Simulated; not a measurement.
## Run report: WS$_{2}$, single-point calculation

System: WS$_{2}$ (P-6m2, 3 atoms in the cell).
Method: DFT, r2SCAN, plane waves, PAW, no spin polarisation.

The structure derives from a Materials Project entry.

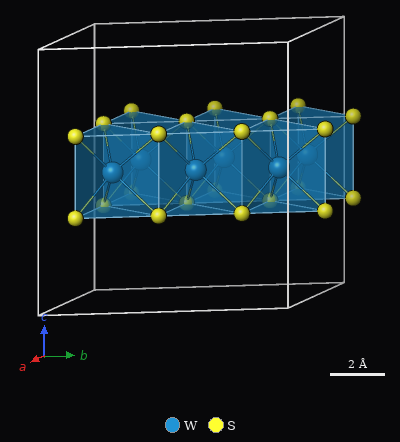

**Figure 1.** The input geometry (polyhedral view of the 2 × 3 repeat of the cell, with the vacuum cut short, seen slightly off an axis; polyhedra are completed across the faces of the cell). An atom can appear more than once, as a periodic image.

Input file
```yaml
crystal:
  lattice:
    - [3.1811421531, 0.0, 0.0]
    - [-1.5905710765, 2.7549499176, 0.0]
    - [0.0, 0.0, 17.9672563252]
  atoms:
    - { symbol: W, position: [0.3333333333, 0.6666666667, 0.0] }
    - { symbol: S, position: [0.6666666667, 0.3333333333, 0.9132240815] }
    - { symbol: S, position: [0.6666666667, 0.3333333333, 0.0867759185] }
basis:
  ecutwfc: 500
kpoints:
  mp_grid: { grid: [12, 12, 2] }
hamiltonian:
  xc: r2scan
scf:
  occupations: { method: gaussian, width: 0.02 }
  algorithm: density_mixing
output:
  forces: true
  eigenvalues: true
  stress: true
```

Hardware: 1 thread of Arm Neoverse V2, 24 GiB of memory available, shared host.

Launch command:
```bash
dft run input.yaml --threads 1 --pin off --max-ram 2560MiB --backend cpu --events-out ev --progress --plain --runs-dir out
```

Log
```
Engine: dft, aarch64-unknown-linux-gnu
Pseudopotentials: kind: paw
Pseudopotential: W, paw, valence charge 14, recommended cutoff 500 eV (meta_gga), W.paw
Pseudopotential: S, paw, valence charge 6, recommended cutoff 500 eV (meta_gga), S.paw
Functional definition: r2SCAN
  parameter k0 = 0.174
  parameter k1 = 0.065
  parameter a1 = 4.9479
  exchange = r2scan_x(k0 = k0, k1 = k1, a1 = a1)
  correlation = r2scan_c
Crystal: 3 atoms, lattice volume = 157.463 Å³
Basis set: ecut = 500 eV, 3983 PW (Γ), exchange–correlation on 96×96×540 points (64 copies of the dense FFT grid, shifted against one another)
Bands: 17, of which v1, the nominal top of the filled ones, is band 13 counted from 1 (12 counted from 0)
Symmetry: 12 space group operations
Space group: P-6m2 (ITA 187), of the structure as read, at distance tolerance 5.4e-5 Å
k-points: 38 of 288 (time reversal used)
Non-local potential: W, projectors of the file, l = 0: 3, l = 1: 2, l = 2: 2, l = 3: 1
Non-local potential: S, projectors of the file, l = 0: 2, l = 1: 2, l = 2: 2
PAW form: soft (Blöchl's): semilocal exchange-correlation on the pseudo side does not see the compensation charge
PAW frozen core: W, regenerated for the run's functional (the file was generated under x = pbe(κ = 0.804, μ = 0.2195149727645171), c = pbe(β = 0.06672455060314922))
PAW frozen core: S, regenerated for the run's functional (the file was generated under x = pbe(κ = 0.804, μ = 0.2195149727645171), c = pbe(β = 0.06672455060314922))
PAW one-centre angular grid: W, 590 points (default); XC on 160 Gauss nodes
PAW one-centre angular grid: S, 302 points (default); XC on 160 Gauss nodes
Initial density: superposition of atomic densities (neutral atoms: chi_scale 0, normalization atom), corrected by the library's trained network
Initial wavefunctions: pseudopotential atomic-orbital guess
Functional: x = r2scan, c = r2scan; τ floored in thin density (d = 2e-4 eV/Å³)
SCF iter   1: F=—  HF=-12211.542456 eV  |F-HF|=—  |Δ(HF+E_count)|=         —  Δρ=4.83e-3  dr2=3.61e-2  dr2_τ=8.55e-2  ethr=1.77e-3  ⟨swp⟩=10.0  Hψ=4832  notcnv=0
preconditioner: auto → none  [insulator: Δε(μ)=1.867 eV  Ē_g=9.192 eV  σ=0.020 eV  W_gap=1.00  n_scr=10 (ndim 8)  ℏωp=12.6 eV  f_vac=0.630  D(μ)=0.00/eV (n_scr^D=0)  ε∞_Penn≈2.9]
SCF iter   2: F=—  HF=-12211.624758 eV  |F-HF|=—  |Δ(HF+E_count)|=   8.23e-2  Δρ=4.73e-3  dr2=1.01e-1  dr2_τ=6.06e-3  ethr=1.39e-4  ⟨swp⟩=4.1  Hψ=1974  notcnv=0
SCF iter   3: F=—  HF=-12211.610157 eV  |F-HF|=—  |Δ(HF+E_count)|=   1.46e-2  Δρ=2.00e-3  dr2=3.11e-3  dr2_τ=3.10e-4  ethr=1.39e-4  ⟨swp⟩=3.0  Hψ=1206  notcnv=0
SCF iter   4: F=—  HF=-12211.613616 eV  |F-HF|=—  |Δ(HF+E_count)|=   3.46e-3  Δρ=4.87e-4  dr2=4.28e-4  dr2_τ=5.95e-5  ethr=1.20e-5  ⟨swp⟩=2.9  Hψ=1368  notcnv=0
SCF iter   5: F=—  HF=-12211.613678 eV  |F-HF|=—  |Δ(HF+E_count)|=   6.28e-5  Δρ=1.16e-4  dr2=3.74e-5  dr2_τ=1.45e-6  ethr=1.65e-6  ⟨swp⟩=3.0  Hψ=1438  notcnv=0
SCF iter   6: F=—  HF=-12211.613755 eV  |F-HF|=—  |Δ(HF+E_count)|=   7.64e-5  Δρ=2.31e-5  dr2=3.70e-7  dr2_τ=3.95e-8  ethr=1.44e-7  ⟨swp⟩=2.3  Hψ=923  notcnv=0
SCF iter   7: F=-12211.613757 eV  HF=-12211.613757 eV  |F-HF|=1.51e-8  |Δ(HF+E_count)|=   2.05e-6  Δρ=4.54e-6  dr2=2.91e-8  dr2_τ=2.90e-9  ethr=3.85e-10  ⟨swp⟩=9.7  Hψ=4073  notcnv=0
SCF 1 converged in 7 iterations: F = -12211.613757 eV  dr2 = 2.91e-8
  greatest PAW one-centre occupation: 0.999 electrons in one spin orbital (limit 2), on the W atom at site 0 (counted from 0), in its partial waves of l = 0
```

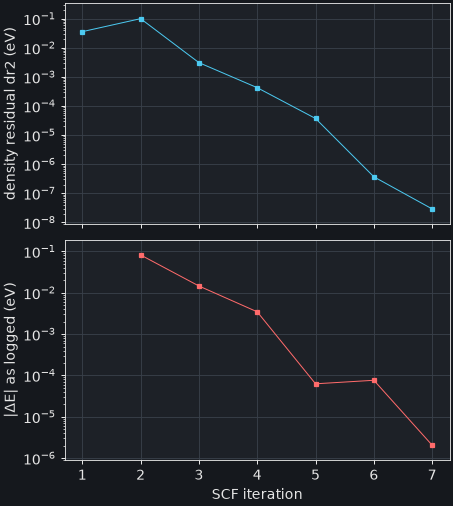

**Figure 2.** Convergence of the self-consistent field: density residual dr2 and size of the energy change against the SCF iteration. The residual comes down, with one marked jump up, by a factor of about 3, at step 2.

```
SCF converged after 7 iterations
Free energy (F): -12211.613757 eV
Harris-Foulkes:  -12211.613757 eV  (|F-HF|=1.51e-8)
Internal energy: -12211.613757 eV  (E = F + TS)
E sigma→0 (E₀):  -12211.613757 eV
Fermi energy:    0.732470 eV
--- Per-component energies (eV) ---
  E_band       = -496.388731
  E_kinetic    = 666.302378
  E_local      = -13542.519628  (includes V_loc(G=0)·N_el)
  E_nonlocal   = 57.703101
  E_hartree    = 6446.547561
  E_xc         = -433.091182
  E_vxc        = -449.904107  (∫ρ·V_xc dr)
  E_paw        = -9812.182762  (= ΣΔE_a)
  E_vpaw       = -143.572466  (= ΣTr[D̂ρ^β])
  E_aug_tail   = -0.000047  (compensation charges beyond the density's cutoff)
  E_vtau       = 22.502325  (kinetic-family band-sum trace: ∫τ·v_τ [+ j·A + Jᵃ·Aᵃ] dr)
  E_ewald      = 4406.434305
  E_core_change = -0.807482  (= ΣΔE_core)
  E_smearing   = -0.000000  (= −TS)
  E_closure    = 0.000000  (closes the sum)
  Σ components = -12211.613757   (vs F -12211.613757, Δ=0.00e0)
--- Forces (eV/Å), atoms counted from 1 ---
  atom   1  W      0.00000000     0.00000000     0.00000000
  atom   2  S     -0.00000000     0.00000000     0.00021187
  atom   3  S     -0.00000000     0.00000000    -0.00021187
  max |Σ_I F_I| component: 2.78e-17 eV/Å
--- Stress (GPa, compression-positive) ---
       -0.002414       0.000000       0.000000
        0.000000      -0.002414      -0.000000
        0.000000      -0.000000      -0.000745
  P = ⅓ Tr σ = -0.0019 GPa (-0.019 kbar)
--- Band table (eV; the first three rows and the last of 38) ---
  k-point 0: bands = ["-76.1111", "-39.7456", "-39.5902", "-39.5902", "-15.7252", "-13.9757", "-6.8415", "-3.2900", "-3.2900", "-2.4351", "-2.0017", "-2.0017", "-0.2150", "2.8588", "2.8588", "3.0173", "3.0173"]
  k-point 1: bands = ["-76.1111", "-39.7456", "-39.5902", "-39.5902", "-15.7252", "-13.9756", "-6.8415", "-3.2900", "-3.2900", "-2.4351", "-2.0017", "-2.0017", "-0.2150", "2.8588", "2.8588", "3.0173", "3.0173"]
  k-point 2: bands = ["-76.1098", "-39.7410", "-39.6148", "-39.5959", "-15.6058", "-13.9335", "-6.7003", "-3.5900", "-3.1746", "-2.8855", "-2.1861", "-1.7561", "-0.2829", "2.7518", "2.7802", "2.9097", "3.0805"]
  k-point 37: bands = ["-76.0898", "-39.8573", "-39.8216", "-39.6689", "-13.2012", "-13.0702", "-6.2425", "-5.8231", "-4.9111", "-4.3117", "-3.6295", "-2.7221", "-0.2432", "1.6801", "3.3888", "4.0805", "5.6799"]
```

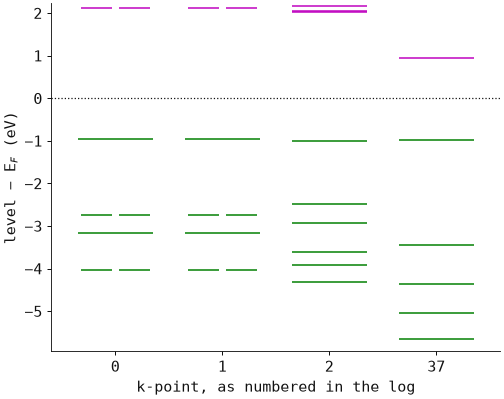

**Figure 3.** Kohn–Sham levels near the Fermi level (dotted) at the few k-points that the log prints; levels within 0.02 eV of each other stand side by side. Among these points the highest filled and lowest empty levels are 1.90 eV apart, which is the gap on the mesh.

Summary

```tsv
quantity	value
outcome	converged
space group (tolerance 0.01 Å)	P-6m2 (187)
electrons treated	26
free energy	−12211.6138 eV
Fermi energy	0.732 eV
gap on the k-point mesh	1.90 eV
pressure	0.00 GPa
largest force (length of the vector)	under 0.001 eV/Å
wall time	18 s
peak memory	0.66 GiB
```

Notes

Settings chosen away from the usual ones: scf.algorithm set to density_mixing. Spin–orbit coupling is left out, which matters for W.
